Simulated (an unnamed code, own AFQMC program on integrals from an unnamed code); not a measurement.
**SiGeH4 (singlet): quantum Monte Carlo beside coupled cluster at distance Si1–Ge2 = 8.191 Å, 6-31G**

How near does AFQMC come to the top of the ladder for SiGeH4 (singlet)?

Computed with the unnamed code, Gaussian basis, and an in-house AFQMC program on its integrals; all values are calculated. Level: 6-31G, frozen cores.

To be run: PBE (unrestricted); r2SCAN (unrestricted); PBE0 (unrestricted); B3LYP (unrestricted); wB97M-V (unrestricted); B2PLYP (unrestricted); CCSD(T) on RHF; CCSDT(Q) on RHF; Phaseless AFQMC, single-determinant trial on RHF; UHF; CCSD(T) on UHF; CCSDT(Q) on UHF; Phaseless AFQMC, CISD trial on UHF; Phaseless AFQMC, single-determinant trial on UHF.

3 further runs of the same task are left out: 3 that didn't finish.

## 1. The geometry

The geometry derives from a PBE0/def2-TZVP stationary point (not a proven minimum). One bond is set to the value named and the two fragments are kept rigid. No spin-orbit coupling is included. The filled d shell of Ge may be among the frozen orbitals whatever the setting's name suggests; the logs give the count.

6 atoms, charge 0, spin multiplicity 1.

Atoms are counted from 1 here; the program's logs count them from 0.

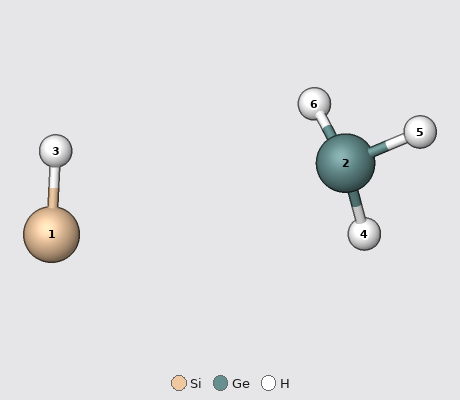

The geometry (silicon light orange, germanium teal, hydrogen white); atoms are numbered from 1 in the order of the file.

## 2. PBE (unrestricted)

in.yaml

```yaml
crystal:
  periodic: [false, false, false]
  atoms:
    - {symbol: Si, position_ang: [-0.006007, -0.521299, 5.731643]}
    - {symbol: Ge, position_ang: [-0.004257, -0.162931, -2.451513]}
    - {symbol: H, position_ang: [-0.003320, 1.004419, 5.766661]}
    - {symbol: H, position_ang: [-0.035608, -1.537204, -3.147327]}
    - {symbol: H, position_ang: [1.265731, 0.571682, -2.936032]}
    - {symbol: H, position_ang: [-1.216537, 0.645333, -2.963432]}
basis:
  gaussian: {orbitals: 6-31G}
magnetization: {spin_polarized: true, initial_magnetization: 0}
hamiltonian: {xc: {name: PBE}}
output: {orbitals: {seedname: orbitals}}
```

On the command line:

```bash
dft run in.yaml --threads 1 --pin off --events-out ev --progress --plain --max-ram 1382MiB
```

What it wrote:

```text
Functional definition: PBE
  name "PBE"
  cite "Perdew, Burke & Ernzerhof, Phys. Rev. Lett. 77, 3865 (1996) doi:10.1103/PhysRevLett.77.3865"
  parent pbe
  parameter kappa = 0.804
  parameter beta = 0.06672455060314922
  exchange = pbe_x(kappa = kappa, mu = beta*pi^2/3)
  correlation = pbe_c(beta = beta)
518 factors; integrals over basis functions are off by at most 4.7e-4 eV
mean field evaluation 1: about -64425.0781 eV, gradient 1.4e1 eV
mean field evaluation 2: about -64218.9550 eV, gradient 6.4e1 eV
mean field evaluation 4: about -64353.1937 eV, gradient 4.0e1 eV
mean field evaluation 8: about -64431.8958 eV, gradient 2.6e-2 eV
mean field evaluation 16: about -64432.4690 eV, gradient 9.6e-1 eV
mean field evaluation 32: about -64432.5801 eV, gradient 1.9e-3 eV
mean field evaluation 64: about -64424.9996 eV, gradient 1.4e1 eV
mean field evaluation 96: about -64432.5811 eV, gradient 2.0e-1 eV
mean field evaluation 128: about -64432.5803 eV, gradient 5.0e-3 eV
mean field evaluation 160: about -64432.5803 eV, gradient 3.7e-3 eV
mean field -64432.58024301 eV, -2367.8536499592 hartree, gradient 6.2e-8 eV, S^2 1.001707; 12 other end points of the search recorded, 0 dependent functions left out
reference -64432.58030188 eV, -2367.8536521224 hartree; 25, 25 occupied and 25, 25 virtual orbitals, 518 factors
Total energy: -64432.58030188 eV, -2367.8536521224 hartree
```

It took 38 s on 1 thread of Intel Xeon Platinum 8375C at 2.90GHz (Ice Lake), shared host.

From the report: ⟨S²⟩ of the determinant 1.002 (pure singlet: 0.00). The determinant is far from a pure spin state, so its energy mixes those of several spin states (harmless only where they are near-degenerate, as at dissociation).

## 3. r2SCAN (unrestricted)

in.yaml, as its differences from that of step 2:

```diff
@@ -12,3 +12,2 @@
 magnetization: {spin_polarized: true, initial_magnetization: 0}
-hamiltonian: {xc: {name: PBE}}
-output: {orbitals: {seedname: orbitals}}
+hamiltonian: {xc: {name: r2SCAN}}
```

The command is unchanged.

What it wrote, shortened:

```text
Functional definition: r2SCAN
  name "r2SCAN"
  cite "Furness, Kaplan, Ning, Perdew & Sun, J. Phys. Chem. Lett. 11, 8208 (2020) doi:10.1021/acs.jpclett.0c02405"
  cite "Furness, Kaplan, Ning, Perdew & Sun, J. Phys. Chem. Lett. 11, 9248 (2020) doi:10.1021/acs.jpclett.0c03077"
  parent r2scan
[...]
518 factors; integrals over basis functions are off by at most 4.7e-4 eV
[...]
mean field -64444.17847033 eV, -2368.2798769515 hartree, gradient 6.4e-6 eV, S^2 1.003292; 11 other end points of the search recorded, 0 dependent functions left out
reference -64444.17849173 eV, -2368.2798777379 hartree; 25, 25 occupied and 25, 25 virtual orbitals, 518 factors
Total energy: -64444.17849173 eV, -2368.2798777379 hartree
```

Run time: 35 s. Hardware: 1 thread of Intel Xeon Platinum 8375C at 2.90GHz (Ice Lake), shared host.

From the report: ⟨S²⟩ of the determinant 1.003 (pure singlet: 0.00). The determinant is far from a pure spin state, so its energy mixes those of several spin states (harmless only where they are near-degenerate, as at dissociation).

## 4. PBE0 (unrestricted)

in.yaml, as its differences from that of step 3:

```diff
@@ -12,2 +12,3 @@
 magnetization: {spin_polarized: true, initial_magnetization: 0}
-hamiltonian: {xc: {name: r2SCAN}}
+hamiltonian: {xc: {name: PBE0}}
+output: {orbitals: {seedname: orbitals}}
```

Launched as before.

What it wrote, shortened:

```text
Functional definition: PBE0
  name "PBE0"
  cite "Adamo & Barone, J. Chem. Phys. 110, 6158 (1999) doi:10.1063/1.478522"
  cite "Perdew, Burke & Ernzerhof, Phys. Rev. Lett. 77, 3865 (1996) doi:10.1103/PhysRevLett.77.3865"
  parent pbe
[...]
518 factors; integrals over basis functions are off by at most 4.7e-4 eV
[...]
mean field -64435.07347933 eV, -2367.9452747037 hartree, gradient 2.1e-6 eV, S^2 1.002048; 7 other end points of the search recorded, 0 dependent functions left out
reference -64435.07352242 eV, -2367.9452762874 hartree; 25, 25 occupied and 25, 25 virtual orbitals, 518 factors
Total energy: -64435.07352242 eV, -2367.9452762874 hartree
```

It took 11 s on 1 thread of Intel Xeon Platinum 8375C at 2.90GHz (Ice Lake), shared host.

From the report: ⟨S²⟩ of the determinant 1.002 (pure singlet: 0.00). The determinant is far from a pure spin state, so its energy mixes those of several spin states (harmless only where they are near-degenerate, as at dissociation).

## 5. B3LYP (unrestricted)

in.yaml, as its differences from that of step 4:

```diff
@@ -12,3 +12,2 @@
 magnetization: {spin_polarized: true, initial_magnetization: 0}
-hamiltonian: {xc: {name: PBE0}}
-output: {orbitals: {seedname: orbitals}}
+hamiltonian: {xc: {name: B3LYP}}
```

The command is unchanged.

What it wrote, shortened:

```text
Functional definition: B3LYP
  name "B3LYP"
  cite "Stephens, Devlin, Chabalowski & Frisch, J. Phys. Chem. 98, 11623 (1994) doi:10.1021/j100096a001"
  cite "Becke, Phys. Rev. A 38, 3098 (1988) doi:10.1103/PhysRevA.38.3098"
  cite "Lee, Yang & Parr, Phys. Rev. B 37, 785 (1988) doi:10.1103/PhysRevB.37.785"
  cite "Vosko, Wilk & Nusair, Can. J. Phys. 58, 1200 (1980) doi:10.1139/p80-159"
[...]
518 factors; integrals over basis functions are off by at most 4.7e-4 eV
[...]
mean field -64447.73088758 eV, -2368.4104258774 hartree, gradient 9.0e-6 eV, S^2 1.001149; 10 other end points of the search recorded, 0 dependent functions left out
reference -64447.73121595 eV, -2368.4104379450 hartree; 25, 25 occupied and 25, 25 virtual orbitals, 518 factors
Total energy: -64447.73121595 eV, -2368.4104379450 hartree
```

It took 12 s on 1 thread of Intel Xeon Platinum 8375C at 2.90GHz (Ice Lake), shared host.

From the report: ⟨S²⟩ of the determinant 1.001 (pure singlet: 0.00). The determinant is far from a pure spin state, so its energy mixes those of several spin states (harmless only where they are near-degenerate, as at dissociation).

## 6. wB97M-V (unrestricted)

in.yaml, as its differences from that of step 5:

```diff
@@ -12,2 +12,3 @@
 magnetization: {spin_polarized: true, initial_magnetization: 0}
-hamiltonian: {xc: {name: B3LYP}}
+hamiltonian: {xc: {name: wB97M-V}}
+output: {orbitals: {seedname: orbitals}}
```

Same command.

What it wrote, shortened:

```text
Functional definition: wB97M-V
  name "wB97M-V"
  cite "Mardirossian & Head-Gordon, J. Chem. Phys. 144, 214110 (2016) doi:10.1063/1.4952647"
  cite "Becke, J. Chem. Phys. 107, 8554 (1997) doi:10.1063/1.475007"
  cite "Vydrov & Van Voorhis, J. Chem. Phys. 133, 244103 (2010) doi:10.1063/1.3521275"
  # Of w^i u^j: cxij and so on, Table III.
[...]
  gx(w, u) = 1 - cx + cx01*u + cx10*w
  gss(w, u) = css00 + css04*u^4 + css10*w + css20*w^2 + css43*w^4*u^3
  gos(w, u) = cos00 + cos10*w + (cos20 + cos21*u)*w^2 + (cos60 + cos61*u)*w^6
[...]
      + integral(e_c_pw_mod_opposite_spin*gos(b97_w_opposite, b97_u_opposite)) + vv10(b, c)
518 factors; integrals over basis functions are off by at most 4.7e-4 eV
181 factors; integrals over basis functions are off by at most 1.5e-5 eV
[...]
mean field -64441.51069387 eV, -2368.1818379751 hartree, gradient 4.0e-6 eV, S^2 1.001115; 7 other end points of the search recorded, 0 dependent functions left out
reference -64441.51075435 eV, -2368.1818401974 hartree; 25, 25 occupied and 25, 25 virtual orbitals, 518 factors
Total energy: -64441.51075435 eV, -2368.1818401974 hartree
```

Run time: 57 s. Hardware: 1 thread of Intel Xeon Platinum 8375C at 2.90GHz (Ice Lake), shared host; peak memory 0.32 GiB.

From the report: ⟨S²⟩ of the determinant 1.001 (pure singlet: 0.00). The determinant is far from a pure spin state, so its energy mixes those of several spin states (harmless only where they are near-degenerate, as at dissociation).

## 7. B2PLYP (unrestricted)

in.yaml, as its differences from that of step 6:

```diff
@@ -12,3 +12,3 @@
 magnetization: {spin_polarized: true, initial_magnetization: 0}
-hamiltonian: {xc: {name: wB97M-V}}
-output: {orbitals: {seedname: orbitals}}
+hamiltonian: {xc: {name: B2PLYP}}
+correlation: {electrons: outside_noble_gas}
```

Same command.

What it wrote, shortened:

```text
Functional definition: B2PLYP
  name "B2PLYP"
  cite "Grimme, J. Chem. Phys. 124, 034108 (2006) doi:10.1063/1.2148954"
  cite "Becke, Phys. Rev. A 38, 3098 (1988) doi:10.1103/PhysRevA.38.3098"
  cite "Lee, Yang & Parr, Phys. Rev. B 37, 785 (1988) doi:10.1103/PhysRevB.37.785"
[...]
518 factors; integrals over basis functions are off by at most 4.7e-4 eV
[...]
mean field -64429.25371036 eV, -2367.7314021390 hartree, gradient 1.4e-10 eV, S^2 1.002141; 6 other end points of the search recorded, 0 dependent functions left out
19 core orbitals not correlated: weight in the atoms' cores, before any rotation towards them, 0.997 or more for the frozen orbitals, at most 0.001 for the correlated occupied ones
reference -64429.25391700 eV, -2367.7314097328 hartree; 6, 6 occupied and 25, 25 virtual orbitals, 518 factors
second order -2.77732567 eV of doubles, -0.00000000 eV of singles
Total energy: -64430.00379493 eV, -2367.7589672385 hartree
```

Wall time 15 s (1 thread of Intel Xeon Platinum 8375C at 2.90GHz (Ice Lake), shared host).

From the report: ⟨S²⟩ of the determinant 1.002 (pure singlet: 0.00). The determinant is far from a pure spin state, so its energy mixes those of several spin states (harmless only where they are near-degenerate, as at dissociation).

## 8. CCSD(T) on RHF

in.yaml, as its differences from that of step 7:

```diff
@@ -11,4 +11,3 @@
   gaussian: {orbitals: 6-31G}
-magnetization: {spin_polarized: true, initial_magnetization: 0}
-hamiltonian: {xc: {name: B2PLYP}}
-correlation: {electrons: outside_noble_gas}
+magnetization: {spin_polarized: false}
+correlation: {method: ccsd_t, electrons: outside_noble_gas, hamiltonian_folder: ham}
```

Launched as before.

What it wrote, shortened:

```text
Functional definition: HF
  name "HF"
  cite "Fock, Z. Phys. 61, 126 (1930) doi:10.1007/BF01340294"
  parent pbe
[...]
518 factors; integrals over basis functions are off by at most 4.7e-4 eV
[...]
mean field -64381.15733729 eV, -2365.9638930297 hartree, gradient 3.9e-6 eV, S^2 0.000000; 5 other end points of the search recorded, 0 dependent functions left out; unrestricted orbitals would lower it
[...]
determinant -64381.15733729 eV, -2365.9638930297 hartree, with singles and doubles -64386.90469115 eV, -2366.1751043883 hartree
determinant -64381.12024303 eV, -2365.9625298408 hartree, with singles and doubles -64386.88889638 eV, -2366.1745239412 hartree
determinant -64379.30378823 eV, -2365.8957763578 hartree, with no singles and doubles
determinant -64381.15733729 eV, -2365.9638930297 hartree, with singles and doubles -64387.72145503 eV, -2366.2051199072 hartree
determinant -64381.12024303 eV, -2365.9625298408 hartree, with singles and doubles -64387.72016402 eV, -2366.2050724635 hartree
[...]
unrestricted determinant -64384.90834501 eV, -2366.1017400207 hartree, S^2 1.0060
19 core orbitals not correlated: weight in the atoms' cores, before any rotation towards them, 0.998 or more for the frozen orbitals, at most 0.001 for the correlated occupied ones
reference -64381.15733729 eV, -2365.9638930297 hartree; 6, 6 occupied and 25, 25 virtual orbitals, 518 factors
second order -5.95110805 eV of doubles, -0.00000000 eV of singles
cycle   1  -3.88161120 eV  change    -1.3e0 eV  update   1.7e-1
[...]
cycle  19  -6.56411364 eV  change   -9.2e-7 eV  update   1.2e-6
perturbative correction -0.53364010 eV, -0.0196109119 hartree
WARN: these amplitudes may be one of several solutions (largest doubles amplitude 0.96, level shift 8.52 eV)
Total energy: -64388.25509103 eV, -2366.2247306686 hartree
```

Wall time 11 s (1 thread of Intel Xeon Platinum 8375C at 2.90GHz (Ice Lake), shared host).

From the report: correlation -7.0978 eV; T1 0.060; largest double amplitude 0.96. The report flags that the cluster equations may have other roots.

This run also writes the integrals to the folder ham.

## 9. CCSDT(Q) on RHF

in.yaml, as its differences from that of step 8:

```diff
@@ -12,2 +12,2 @@
 magnetization: {spin_polarized: false}
-correlation: {method: ccsd_t, electrons: outside_noble_gas, hamiltonian_folder: ham}
+correlation: {method: ccsdt_q, electrons: outside_noble_gas}
```

Launched as before.

What it wrote, shortened:

```text
Functional definition: HF
  name "HF"
  cite "Fock, Z. Phys. 61, 126 (1930) doi:10.1007/BF01340294"
  parent pbe
[...]
888 factors; integrals over basis functions are off by at most 4.7e-8 eV
[...]
mean field -64381.15763487 eV, -2365.9639039656 hartree, gradient 7.3e-6 eV, S^2 0.000000; 5 other end points of the search recorded, 0 dependent functions left out; unrestricted orbitals would lower it
determinant -64381.15763487 eV, -2365.9639039656 hartree, with singles and doubles -64386.90505160 eV, -2366.1751176347 hartree
determinant -64381.12054654 eV, -2365.9625409944 hartree, with singles and doubles -64386.88925993 eV, -2366.1745373015 hartree
determinant -64379.30406233 eV, -2365.8957864309 hartree, with no singles and doubles
determinant -64381.15763487 eV, -2365.9639039656 hartree, with singles and doubles -64387.72181227 eV, -2366.2051330355 hartree
determinant -64381.12054654 eV, -2365.9625409944 hartree, with singles and doubles -64387.72051809 eV, -2366.2050854752 hartree
[...]
unrestricted determinant -64384.90868491 eV, -2366.1017525120 hartree, S^2 1.0060
19 core orbitals not correlated: weight in the atoms' cores, before any rotation towards them, 0.998 or more for the frozen orbitals, at most 0.001 for the correlated occupied ones
reference -64381.15763487 eV, -2365.9639039656 hartree; 6, 6 occupied and 25, 25 virtual orbitals, 888 factors
second order -5.95130752 eV of doubles, -0.00000000 eV of singles
cycle   1  -3.88169150 eV  change    -1.3e0 eV  update   1.7e-1
[...]
cycle  27  -6.88163927 eV  change   -2.9e-7 eV  update   3.1e-7
perturbative correction -0.01186422 eV, -0.0004360021 hartree
WARN: these amplitudes may be one of several solutions (largest doubles amplitude 1.03, level shift 8.52 eV)
Total energy: -64388.05113836 eV, -2366.2172355462 hartree
```

Wall time 19 s (1 thread of Intel Xeon Platinum 8375C at 2.90GHz (Ice Lake), shared host).

From the report: correlation -6.8935 eV; T1 0.062; largest double amplitude 1.03. The report flags that the cluster equations may have other roots.

## 10. Phaseless AFQMC, single-determinant trial on RHF

It reads the integrals that the CCSD(T) run on this determinant wrote.

On the command line:

```bash
afqmc ham --method phaseless --trial hf --walkers 120 --populations 1 --least-time 40 --time-step 0.005 --steps-per-block 20 --equilibration-blocks 160 --max-blocks 600 --target-error 0.00252 --factor-cut 1e-05 --seed 7017 --taylor-order 6
```

What it wrote:

```text
orbitals 31  electrons 6 6  factors 216 of 518
reference energy -2365.96389303 Eh
CCSD correlation -0.24122655 Eh in 14 cycles, weight of the determinant in the CISD state 0.4842
energy of the start -2365.963893 Eh
 block  time / (1/Eh)  mean weight  energy / Eh
     1     0.100  0.9999  -2365.982726
     2     0.200  1.0001  -2365.997874
     3     0.300  1.0015  -2366.009046
     4     0.400  0.9999  -2366.022526
     5     0.500  1.0005  -2366.033324
     6     0.600  1.0013  -2366.044780
     7     0.700  1.0004  -2366.052589
     8     0.800  1.0003  -2366.054738
     9     0.900  1.0002  -2366.059667
    10     1.000  1.0008  -2366.065696
    20     2.000  1.0000  -2366.122713
    39     3.900  0.9991  -2366.116646
    58     5.800  0.9997  -2366.133793
    77     7.700  1.0000  -2366.161922
    96     9.600  1.0009  -2366.131229
   115    11.500  0.9996  -2366.154857
   134    13.400  0.9999  -2366.141394
   153    15.300  0.9998  -2366.122010
   172    17.200  1.0014  -2366.151013
   191    19.100  0.9981  -2366.145949
   210    21.000  1.0010  -2366.125612
   229    22.900  1.0007  -2366.164904
   248    24.800  0.9981  -2366.168860
   267    26.700  0.9976  -2366.202729
   286    28.600  1.0008  -2366.145582
   305    30.500  0.9997  -2366.142065
   324    32.400  1.0003  -2366.124422
   343    34.300  0.9987  -2366.133958
   362    36.200  1.0000  -2366.142568
   381    38.100  0.9967  -2366.118806
   400    40.000  0.9999  -2366.098512
   419    41.900  0.9995  -2366.126542
   438    43.800  1.0007  -2366.157972
   457    45.700  1.0000  -2366.125694
   476    47.600  1.0001  -2366.152029
   495    49.500  1.0010  -2366.157676
   514    51.400  1.0000  -2366.214513
   533    53.300  0.9988  -2366.145390
   552    55.200  0.9998  -2366.166132
   571    57.100  0.9986  -2366.153342
   590    59.000  1.0002  -2366.125519
   609    60.900  1.0025  -2366.133333
   628    62.800  1.0012  -2366.144648
   647    64.700  1.0005  -2366.159963
   666    66.600  0.9981  -2366.168185
   685    68.500  0.9984  -2366.131954
   704    70.400  0.9982  -2366.126534
   723    72.300  1.0008  -2366.137836
   742    74.200  1.0000  -2366.176085
blocks merged  error / Eh  count
     1  0.001118  600
     2  0.001469  300
     4  0.001961  150
     8  0.002523  75
    16  0.003214  37
    32  0.004300  18
    64  0.004584  9
energy -2366.150264 +/- 0.004300 Eh
```

Energy -64386.2288 ± 0.1170 eV. The run doesn't count as converged. Caveats: constraint bias not in the error; error not settled; error above the target; other roots.

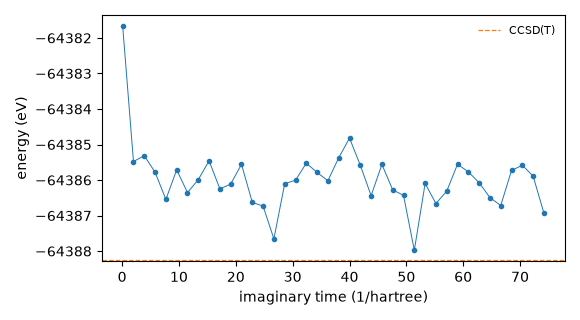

Block energies along the walk.

## 11. UHF

in.yaml, as its differences from that of step 9:

```diff
@@ -11,3 +11,4 @@
   gaussian: {orbitals: 6-31G}
-magnetization: {spin_polarized: false}
-correlation: {method: ccsdt_q, electrons: outside_noble_gas}
+magnetization: {spin_polarized: true, initial_magnetization: 0}
+hamiltonian: {xc: hf}
+output: {orbitals: {seedname: orbitals}}
```

On the command line:

```bash
dft run in.yaml --threads 1 --pin off --events-out ev --progress --plain --max-ram 1382MiB
```

What it wrote, shortened:

```text
Functional definition: HF
  name "HF"
  cite "Fock, Z. Phys. 61, 126 (1930) doi:10.1007/BF01340294"
  parent pbe
[...]
518 factors; integrals over basis functions are off by at most 4.7e-4 eV
[...]
mean field -64384.90834504 eV, -2366.1017400219 hartree, gradient 8.5e-6 eV, S^2 1.006008; 6 other end points of the search recorded, 0 dependent functions left out
reference -64384.90834504 eV, -2366.1017400219 hartree; 25, 25 occupied and 25, 25 virtual orbitals, 518 factors
Total energy: -64384.90834504 eV, -2366.1017400219 hartree
```

Wall time 5.5 s (1 thread of Intel Xeon Platinum 8375C at 2.90GHz (Ice Lake), shared host).

From the report: ⟨S²⟩ of the determinant 1.006 (pure singlet: 0.00). The determinant is far from a pure spin state, so its energy mixes those of several spin states (harmless only where they are near-degenerate, as at dissociation).

(Part 1 of 2 ends here.)
